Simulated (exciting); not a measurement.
# Electron–core-hole interaction in the O K spectrum of BaO, part 2 of 3

How far do the exchange and direct terms reshape the O K edge of BaO?

exciting sodium; X-ray absorption, core-level Bethe-Salpeter equation, exchange and statically screened direct term, Tamm-Dancoff, all-electron LAPW+lo LDA.

So far. Step 3 (A richer basis for the empty states): Against the first ground state the total energy moves by -22 meV an atom and the gap by -0.01 eV.

The database entry behind the starting cell differs from later determinations by our own check (about 0.7 % short), so it need not match the best structure at ambient conditions.

## Step 4: Screening, kernels and BSE for O atom 2

The absorber has 6 Ba at 2.75 Å (octahedral, site symmetry m-3m).

File input.xml:

```
<input>
  <title>BaO</title>
  <structure speciespath="." autormt="false" epslat="1.0e-5">
    <crystal>
      <basevect>0.0000000000 5.1967468418 5.1967468418</basevect>
      <basevect>5.1967468418 0.0000000000 5.1967468418</basevect>
      <basevect>5.1967468418 5.1967468418 0.0000000000</basevect>
    </crystal>
    <species speciesfile="Ba.xml" rmt="2.464">
      <atom coord="0.0000000000 0.0000000000 0.0000000000"/>
    </species>
    <species speciesfile="O.xml" rmt="2.300">
      <atom coord="0.5000000000 0.5000000000 0.5000000000"/>
    </species>
  </structure>
  <groundstate do="skip" xctype="LDA_PW" ngridk="4 4 4" rgkmax="7" gmaxvr="14" nempty="8" swidth="0.001" maxscl="100" epsengy="1e-5"/>
  <xs xstype="BSE" ngridk="5 5 5" ngridq="5 5 5" vkloff="0.097 0.273 0.493" rgkmax="7" nempty="33" gqmax="3" lmaxapwwf="5" lmaxemat="2" broad="0.01654" tevout="true">
    <energywindow intv="17.984 19.601" points="439"/>
    <screening screentype="full" nempty="50"/>
    <BSE xas="true" xasspecies="2" xasatom="1" xasedge="K" bsetype="singlet" nstlxas="1 29"/>
    <qpointset>
      <qpoint>0 0 0</qpoint>
    </qpointset>
    <plan>
      <doonly task="xsgeneigvec"/>
      <doonly task="writepmatxs"/>
      <doonly task="scrgeneigvec"/>
      <doonly task="scrwritepmat"/>
      <doonly task="screen"/>
      <doonly task="scrcoulint"/>
      <doonly task="exccoulint"/>
    </plan>
  </xs>
</input>
```

File input.xml for the last start (plan only):

```
  <plan>
    <doonly task="bse"/>
  </plan>
```

Started as:

```sh
OMP_NUM_THREADS=1 mpirun -n 2 exciting
OMP_NUM_THREADS=2 exciting
```

Numbers of over 12 decimals in the logs are rounded to 6 here.

What it wrote:

```text
| EXCITING SODIUM started for task xsgeneigvec ( 301)                          =
One-shot GS runs for BSE calculations
One-shot GS runs for k+qmt/2 grids
Info(xsgeneigvec): Generating eigenvectors for Q-point      1
Info(xsgeneigvec): Generation of eigenvectors finished
| EXCITING SODIUM started for task writepmatxs ( 320)                          =
Info(writepmatxs): Momentum matrix elements finished
| EXCITING SODIUM started for task scrgeneigvec ( 401)                         =
One-shot GS runs for BSE calculations
One-shot GS runs for k+qmt/2 grids
Info(xsgeneigvec): Generating eigenvectors for Q-point      1
Using screening GS parameters.
Info(xsgeneigvec): Generation of eigenvectors finished
| EXCITING SODIUM started for task scrwritepmat ( 420)                         =
Info(writepmatxs): Momentum matrix elements finished
Info(scrwritepmat): Momentum matrix elements for screening finished
| EXCITING SODIUM started for task screen ( 430)                               =
Info(screenlauncher): Calculating screening for unshifted q-grid.
Info(screenlauncher): Number of q points:      10
Info(screenlauncher): lowest (partially)  unoccupied state:     14
Info(screenlauncher): highest (partially) occupied state  :     13
Info(screenlauncher): number of occupied states considered:   13
Info(screenlauncher): number of unoccupied states considered:   51
Info(screenlauncher): Starting loop over q-points
Info(screenlauncher): Screening for unshifted q-grid finished
Info(screenlauncher): Screening finished
| EXCITING SODIUM started for task scrcoulint ( 440)                           =
Info(scrcoulintlauncher): Setting up screened Coulomb interaction matrix W.
Info(scrcoulintlauncher): Using momentum transfer vectors from list :   1 to  1
Info(scrcoulintlauncher): Calculating screened Coulomb interaction matrix W
Info(scrcoulintlauncher): Momentum transfer list index: iqmt=  1
Info(scrcoulintlauncher): Momentum transfer: vqmtl=   0.000   0.000   0.000
Info(scrcoulintlauncher): Calculating RR block of W
Info(scrcoulint): Inspecting occupations...
Info(setranges_modxs): Number of non-reduced k-points:      125
Info(setranges_modxs): Number of states considered:       47
Info(setranges_modxs): Number of (partially) occupied states:        2
Info(setranges_modxs): Highest (partially) occupied states:       13
Info(setranges_modxs): Number of (partially) unoccupied states:       34
Info(setranges_modxs): Lowest (partially) unoccupied states:       14
Info(scrcoulint): Selecting transitions...
Info(select_transitions): Inspecting transitions in the  band interval:
  lowest occupied state:   1
  highest occupied state:   2
  lowest unoccupied state:  14
  highest unoccupied state:  42
  Opening gap with a scissor of:      0.000/H      0.000/eV
Info(select_transitions): Number of participating transitions:    7250
Info(scrcoulint): Size of file SCCLI will be about     0.394754 GB
Info(scrcoulint): Using q-grid
Info(scrcoulint): Number of reduced q-points:     10
Info(scrcoulint): Number of non-reduced q-points:    125
Info(scrcoulint): Calculating W(G1,G2,qr) fourier coefficients
Info(scrcoulint): Calculating W matrix elements
Info(scrcoulintlauncher): Screened coulomb interaction finished for iqmt=   1
| EXCITING SODIUM started for task exccoulint ( 441)                           =
Info(exccoulintlauncher): Setting up exchange interaction matrix V.
Info(exccoulintlauncher): Using momentum transfer vectors from list :   1 to  1
Info(exccoulintlauncher):Calculating exchange interaction matrix V
Info(exccoulintlauncher): Momentum transfer list index: iqmt=  1
Info(exccoulintlauncher): Momentum transfer: vqmtl=   0.000   0.000   0.000
Info(exccoulintlauncher): Calculating RR block of V
Info(exccoulint): Inspecting occupations...
Info(setranges_modxs): Number of non-reduced k-points:      125
Info(setranges_modxs): Number of states considered:       47
Info(setranges_modxs): Number of (partially) occupied states:        2
Info(setranges_modxs): Highest (partially) occupied states:       13
Info(setranges_modxs): Number of (partially) unoccupied states:       34
Info(setranges_modxs): Lowest (partially) unoccupied states:       14
Info(exccoulint): Selecting transitions...
Info(select_transitions): Inspecting transitions in the  band interval:
  lowest occupied state:   1
  highest occupied state:   2
  lowest unoccupied state:  14
  highest unoccupied state:  42
  Opening gap with a scissor of:      0.000/H      0.000/eV
Info(select_transitions): Number of participating transitions:    7250
Info(exccoulint): Size of file EXCLI will be about     0.394754 GB
Info(exccoulint): Generating plane wave matrix elements for momentum transfer iqmt=   1
  Timing (in seconds)	   :    1206.985
Info(exccoulint): Generating V matrix elements
Info(exccoulint): Zeroing Coulomb potential at G+qmt index:  1
Info(exccoulintlauncher): Exchange interaction finished for iqmt=   1
| EXCITING SODIUM started for task bse ( 445)                                  =
Info(bselauncher): Init time:    1.517513
Info(bselauncher): Setting up and diagonalizing BSE Hamiltonian.
Info(bselauncher): Using momentum transfer vectors from list :   1 to  1
Info(bselauncher): Distributing qmt-points over   1 processes.
Info(bselauncher): BSE type: singlet
Info(bselauncher): Momentum transfer list index: iqmt=  1
Info(bselauncher): Momentum transfer: vqmtl=   0.000   0.000   0.000
Info(bse): Inspecting occupations...
Info(setranges_modxs): Number of non-reduced k-points:      125
Info(setranges_modxs): Number of states considered:       47
Info(setranges_modxs): Number of (partially) occupied states:        2
Info(setranges_modxs): Highest (partially) occupied states:       13
Info(setranges_modxs): Number of (partially) unoccupied states:       34
Info(setranges_modxs): Lowest (partially) unoccupied states:       14
Info(select_transitions): Inspecting transitions in the  band interval:
  lowest occupied state:   1
  highest occupied state:   2
  lowest unoccupied state:  14
  highest unoccupied state:  42
  Opening gap with a scissor of:      0.000/H      0.000/eV
Info(select_transitions): Number of participating transitions:    7250
Info(bse): Selecting transitions...
Info(bse):bsegap (eV):   501.452629
Info(bse): Assembling BSE matrix
  RR/RA blocks of global BSE-Hamiltonian:
  Size of the Hamiltonian:    7250
  Number of k-points:     125
  Distributing matrix to   1 processes
  Local matrix shape   7250 x  7250
Info(bse): max local RAM needed for BSE matrices ~     0.783242 GB
Info(setup_bse_block): Setting up RR part of hamiltonian
Info(setup_bse_block): Singlet spin state
Info(bse): Diagonalizing RR Hamiltonian (TDA)
Info(bse): Invoking Lapack routine ZHEEVR
      7250 eigen solutions found in the interval:
         i1=       1 i2=    7250
Info(bse): Writing excition energies and oscillator strengths to text file.
Info(makespectrum_dist): Making spectrum using formula for coupling with time reversed AR basis.
Info(makespectrum_dist): Using formalism for vanishing momentum transfer.
Info(writederived): Writing quantities derived from the macroscopic dielectric function.
Info(bselauncher): Spectrum finished for iqmt=  1
Info(bselauncher): All done for BSE type singlet
```

Run time: 62 min. Hardware: 2 MPI ranks of Arm Neoverse N1, shared host.

Wall time by task: xsgeneigvec 8.6 s, writepmatxs 25 s, scrgeneigvec 6 s, scrwritepmat 4.5 s, screen 4.2 min, scrcoulint 29 min, exccoulint 20 min, bse 7.8 min.

The O K spectrum of O atom 2 (energy from the Kohn–Sham onset, core level to the lowest empty state found on the meshes used, 501.38 eV; the ground-state mesh sets it, and the shifted mesh has its lowest transition 0.08 eV above it; Im ε scaled to the maximum of the singlet run; cut below the end of the band set):

| E (eV) | Im ε |
| --- | --- |
| -3.0 | 0.03 |
| -2.0 | 0.05 |
| -1.0 | 0.10 |
| 0.0 | 0.34 |
| 1.0 | 0.95 |
| 2.0 | 0.74 |
| 3.0 | 0.61 |
| 4.0 | 0.58 |
| 5.0 | 0.69 |
| 6.0 | 0.66 |
| 7.0 | 0.38 |
| 8.0 | 0.32 |
| 9.0 | 0.18 |
| 10.0 | 0.18 |
| 11.0 | 0.19 |
| 12.0 | 0.14 |
| 13.0 | 0.14 |
| 14.0 | 0.19 |
| 15.0 | 0.13 |
| 16.0 | 0.20 |
| 17.0 | 0.41 |
| 18.0 | 0.46 |
| 19.0 | 0.37 |
| 20.0 | 0.21 |
| 21.0 | 0.12 |
| 22.0 | 0.12 |
| 23.0 | 0.12 |
| 24.0 | 0.15 |
| 25.0 | 0.20 |
| 26.0 | 0.19 |

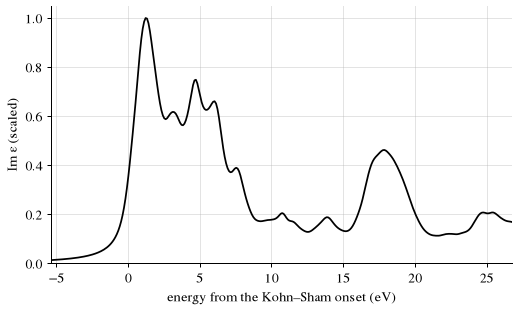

The O K edge of O atom 2.

Maxima (height): 1.2 eV (1.00), 3.1 eV (0.62), 4.7 eV (0.75), 6.0 eV (0.66), 7.5 eV (0.39), 17.9 eV (0.46) and 25.4 eV (0.21); 2 lower ones aren't listed.

The Hamiltonian has 7250 rows. The lowest groups of eigenvalues and the brightest ones, on the scale above (the program counts from the shifted mesh's onset, 0.08 eV higher). Core spinors bring spin-forbidden partners, so dark means forbidden by spin or by symmetry, and the shifted mesh splits states that symmetry would keep together:

| energy (eV) | states within 10 meV | relative strength |
| --- | --- | --- |
| -0.466 | 2 | 0.0054 |
| -0.319 | 2 | 0.0044 |
| -0.302 | 2 | 0.0093 |
| -0.096 | 2 | 0.13 |
| -0.062 | 2 | 0.049 |
| -0.036 | 2 | 0.0011 |
| 0.861 | 2 | 1.00 |
| 0.916 | 1 | 0.48 |
| 1.234 | 2 | 0.66 |
| 1.279 | 2 | 0.53 |
| 1.416 | 4 | 0.67 |
| 4.680 | 4 | 0.52 |
| 4.716 | 6 | 0.55 |

## Step 5: Independent particles

Edit input.xml of step 4 so:

```diff
@@ -19,3 +19,3 @@
     <screening screentype="full" nempty="50"/>
-    <BSE xas="true" xasspecies="2" xasatom="1" xasedge="K" bsetype="singlet" nstlxas="1 29"/>
+    <BSE xas="true" xasspecies="2" xasatom="1" xasedge="K" bsetype="IP" nstlxas="1 29"/>
     <qpointset>
@@ -24,9 +24,3 @@
     <plan>
-      <doonly task="xsgeneigvec"/>
-      <doonly task="writepmatxs"/>
-      <doonly task="scrgeneigvec"/>
-      <doonly task="scrwritepmat"/>
-      <doonly task="screen"/>
-      <doonly task="scrcoulint"/>
-      <doonly task="exccoulint"/>
+      <doonly task="bse"/>
     </plan>
```

Started as:

```sh
OMP_NUM_THREADS=2 exciting
```

What it wrote:

```text
| EXCITING SODIUM started for task bse ( 445)                                  =
Info(bselauncher): Init time:    1.517776
Info(bselauncher): Setting up and diagonalizing BSE Hamiltonian.
Info(bselauncher): Using momentum transfer vectors from list :   1 to  1
Info(bselauncher): Distributing qmt-points over   1 processes.
Info(bselauncher): BSE type: IP
Info(bselauncher): Momentum transfer list index: iqmt=  1
Info(bselauncher): Momentum transfer: vqmtl=   0.000   0.000   0.000
Info(bse): Inspecting occupations...
Info(setranges_modxs): Number of non-reduced k-points:      125
[...]
highest unoccupied state:  42
  Opening gap with a scissor of:      0.000/H      0.000/eV
Info(select_transitions): Number of participating transitions:    7250
Info(bse): Selecting transitions...
Info(bse):bsegap (eV):   501.452629
Info(bse): IP requested, nothing much to do
Info(bse): Writing excition energies and oscillator strengths to text file.
Info(makespectrum_dist): Making spectrum using formula for coupling with time reversed AR basis.
Info(makespectrum_dist): Using formalism for vanishing momentum transfer.
Info(writederived): Writing quantities derived from the macroscopic dielectric function.
Info(bselauncher): Spectrum finished for iqmt=  1
Info(bselauncher): All done for BSE type IP
```

It took 3 s on 2 threads.

Maxima (height): 4.0 eV (0.54), 5.7 eV (0.52), 7.4 eV (0.82), 8.9 eV (0.68) and 20.1 eV (0.58); 3 lower ones aren't listed. Against the singlet run the r.m.s. difference is 64 %. Moving the earlier curve by +2.4 eV leaves 33 %. The highest maximum lies at 7.4 eV (0.82), against 1.2 eV (1.00).

## Step 6: Exchange alone

Edit input.xml of step 5 so:

```diff
@@ -19,3 +19,3 @@
     <screening screentype="full" nempty="50"/>
-    <BSE xas="true" xasspecies="2" xasatom="1" xasedge="K" bsetype="IP" nstlxas="1 29"/>
+    <BSE xas="true" xasspecies="2" xasatom="1" xasedge="K" bsetype="RPA" nstlxas="1 29"/>
     <qpointset>
```

Started as:

```sh
OMP_NUM_THREADS=2 exciting
```

What it wrote:

```text
| EXCITING SODIUM started for task bse ( 445)                                  =
Info(bselauncher): Init time:    1.515790
Info(bselauncher): Setting up and diagonalizing BSE Hamiltonian.
Info(bselauncher): Using momentum transfer vectors from list :   1 to  1
Info(bselauncher): Distributing qmt-points over   1 processes.
Info(bselauncher): BSE type: RPA
Info(bselauncher): Momentum transfer list index: iqmt=  1
Info(bselauncher): Momentum transfer: vqmtl=   0.000   0.000   0.000
Info(bse): Inspecting occupations...
Info(setranges_modxs): Number of non-reduced k-points:      125
[...]
Info(setup_bse_block): Setting up RR part of hamiltonian
Info(setup_bse_block): Using RPA approximation
Info(bse): Diagonalizing RR Hamiltonian (TDA)
Info(bse): Invoking Lapack routine ZHEEVR
      7250 eigen solutions found in the interval:
         i1=       1 i2=    7250
Info(bse): Writing excition energies and oscillator strengths to text file.
Info(makespectrum_dist): Making spectrum using formula for coupling with time reversed AR basis.
Info(makespectrum_dist): Using formalism for vanishing momentum transfer.
Info(writederived): Writing quantities derived from the macroscopic dielectric function.
Info(bselauncher): Spectrum finished for iqmt=  1
Info(bselauncher): All done for BSE type RPA
```

Wall time 7.5 min (2 threads).

Maxima (height): 4.1 eV (0.52), 5.8 eV (0.51), 7.4 eV (0.81), 8.9 eV (0.69) and 20.2 eV (0.59); 3 lower ones aren't listed. Against the independent-particle run the r.m.s. difference is 3 %.

## Step 7: Direct term alone

Edit input.xml of step 6 so:

```diff
@@ -19,3 +19,3 @@
     <screening screentype="full" nempty="50"/>
-    <BSE xas="true" xasspecies="2" xasatom="1" xasedge="K" bsetype="RPA" nstlxas="1 29"/>
+    <BSE xas="true" xasspecies="2" xasatom="1" xasedge="K" bsetype="triplet" nstlxas="1 29"/>
     <qpointset>
```

Started as:

```sh
OMP_NUM_THREADS=2 exciting
```

What it wrote:

```text
| EXCITING SODIUM started for task bse ( 445)                                  =
Info(bselauncher): Init time:    1.512139
Info(bselauncher): Setting up and diagonalizing BSE Hamiltonian.
Info(bselauncher): Using momentum transfer vectors from list :   1 to  1
Info(bselauncher): Distributing qmt-points over   1 processes.
Info(bselauncher): BSE type: triplet
Info(bselauncher): Momentum transfer list index: iqmt=  1
Info(bselauncher): Momentum transfer: vqmtl=   0.000   0.000   0.000
Info(bse): Inspecting occupations...
[...]
Info(setup_bse_block): Setting up RR part of hamiltonian
Info(setup_bse_block): Triplet spin state
Info(bse): Diagonalizing RR Hamiltonian (TDA)
Info(bse): Invoking Lapack routine ZHEEVR
      7250 eigen solutions found in the interval:
         i1=       1 i2=    7250
Info(bse): Writing excition energies and oscillator strengths to text file.
Info(makespectrum_dist): Making spectrum using formula for coupling with time reversed AR basis.
Info(makespectrum_dist): Using formalism for vanishing momentum transfer.
Info(writederived): Writing quantities derived from the macroscopic dielectric function.
Info(bselauncher): Spectrum finished for iqmt=  1
Info(bselauncher): All done for BSE type triplet
```

Run time: 7.5 min. Hardware: 2 threads.

Maxima (height): 1.2 eV (1.05), 3.1 eV (0.62), 4.6 eV (0.75), 5.9 eV (0.64) and 17.8 eV (0.46); 4 lower ones aren't listed. The spectrum differs from the singlet run by 4 % r.m.s. The highest maximum lies at 1.2 eV (1.05), against 1.2 eV (1.00).

## Step 8: Broadening

Changed against the first singlet run: half width (eV) from 0.45 to 0.11.

Edit input.xml of step 7 so:

```diff
@@ -16,6 +16,6 @@
   <groundstate do="skip" xctype="LDA_PW" ngridk="4 4 4" rgkmax="7" gmaxvr="14" nempty="8" swidth="0.001" maxscl="100" epsengy="1e-5"/>
-  <xs xstype="BSE" ngridk="5 5 5" ngridq="5 5 5" vkloff="0.097 0.273 0.493" rgkmax="7" nempty="33" gqmax="3" lmaxapwwf="5" lmaxemat="2" broad="0.01654" tevout="true">
-    <energywindow intv="17.984 19.601" points="439"/>
+  <xs xstype="BSE" ngridk="5 5 5" ngridq="5 5 5" vkloff="0.097 0.273 0.493" rgkmax="7" nempty="33" gqmax="3" lmaxapwwf="5" lmaxemat="2" broad="0.00404" tevout="true">
+    <energywindow intv="17.984 19.601" points="1199"/>
     <screening screentype="full" nempty="50"/>
-    <BSE xas="true" xasspecies="2" xasatom="1" xasedge="K" bsetype="triplet" nstlxas="1 29"/>
+    <BSE xas="true" xasspecies="2" xasatom="1" xasedge="K" bsetype="singlet" nstlxas="1 29"/>
     <qpointset>
```

Started as:

```sh
OMP_NUM_THREADS=2 exciting
```

What it wrote:

```text
| EXCITING SODIUM started for task bse ( 445)                                  =
Info(bselauncher): Init time:    1.516677
Info(bselauncher): Setting up and diagonalizing BSE Hamiltonian.
Info(bselauncher): Using momentum transfer vectors from list :   1 to  1
Info(bselauncher): Distributing qmt-points over   1 processes.
Info(bselauncher): BSE type: singlet
Info(bselauncher): Momentum transfer list index: iqmt=  1
Info(bselauncher): Momentum transfer: vqmtl=   0.000   0.000   0.000
Info(bse): Inspecting occupations...
[...]
Info(setup_bse_block): Setting up RR part of hamiltonian
Info(setup_bse_block): Singlet spin state
Info(bse): Diagonalizing RR Hamiltonian (TDA)
Info(bse): Invoking Lapack routine ZHEEVR
      7250 eigen solutions found in the interval:
         i1=       1 i2=    7250
Info(bse): Writing excition energies and oscillator strengths to text file.
Info(makespectrum_dist): Making spectrum using formula for coupling with time reversed AR basis.
Info(makespectrum_dist): Using formalism for vanishing momentum transfer.
Info(writederived): Writing quantities derived from the macroscopic dielectric function.
Info(bselauncher): Spectrum finished for iqmt=  1
Info(bselauncher): All done for BSE type singlet
```

Wall time 7.7 min (2 threads).

The spectrum differs from the singlet run by 26 % r.m.s. The highest maximum lies at 1.3 eV (1.49), against 1.2 eV (1.00). Only the width of each line changes; the area stays. A table step wider than the lines misses their tops.

| E (eV) | first run | this run |
| --- | --- | --- |
| -3.0 | 0.03 | 0.01 |
| -2.0 | 0.05 | 0.01 |
| -1.0 | 0.10 | 0.02 |
| 0.0 | 0.34 | 0.24 |
| 1.0 | 0.95 | 1.26 |
| 2.0 | 0.74 | 0.83 |
| 3.0 | 0.61 | 0.69 |
| 4.0 | 0.58 | 0.50 |
| 5.0 | 0.69 | 0.65 |
| 6.0 | 0.66 | 0.87 |
| 7.0 | 0.38 | 0.28 |
| 8.0 | 0.32 | 0.30 |
| 9.0 | 0.18 | 0.12 |
| 10.0 | 0.18 | 0.16 |
| 11.0 | 0.19 | 0.16 |
| 12.0 | 0.14 | 0.13 |
| 13.0 | 0.14 | 0.13 |
| 14.0 | 0.19 | 0.25 |
| 15.0 | 0.13 | 0.09 |
| 16.0 | 0.20 | 0.17 |
| 17.0 | 0.41 | 0.53 |
| 18.0 | 0.46 | 0.54 |
| 19.0 | 0.37 | 0.40 |
| 20.0 | 0.21 | 0.18 |
| 21.0 | 0.12 | 0.08 |
| 22.0 | 0.12 | 0.11 |
| 23.0 | 0.12 | 0.09 |
| 24.0 | 0.15 | 0.13 |
| 25.0 | 0.20 | 0.19 |
| 26.0 | 0.19 | 0.19 |

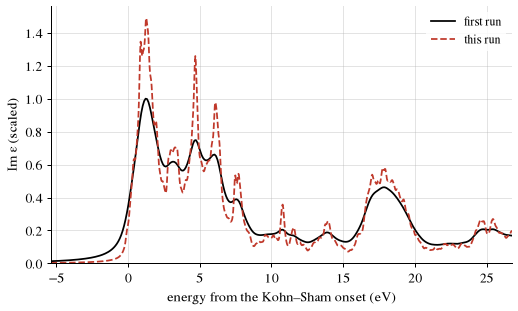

This run beside the first singlet run.

[end of part 2 of 3]

[Banner, clock and machine lines of the logs are left out without a mark of their own.]

[Logs are printed without paths, hosts, clocks, repeated set-up lines and the standing remarks that a program may print on its own settings, such as how far it seeks lower states.]

[Hosts, paths, dates, database ids (printed as entryN), source tags and the programs' standing remarks are cut or masked in the printed files.]
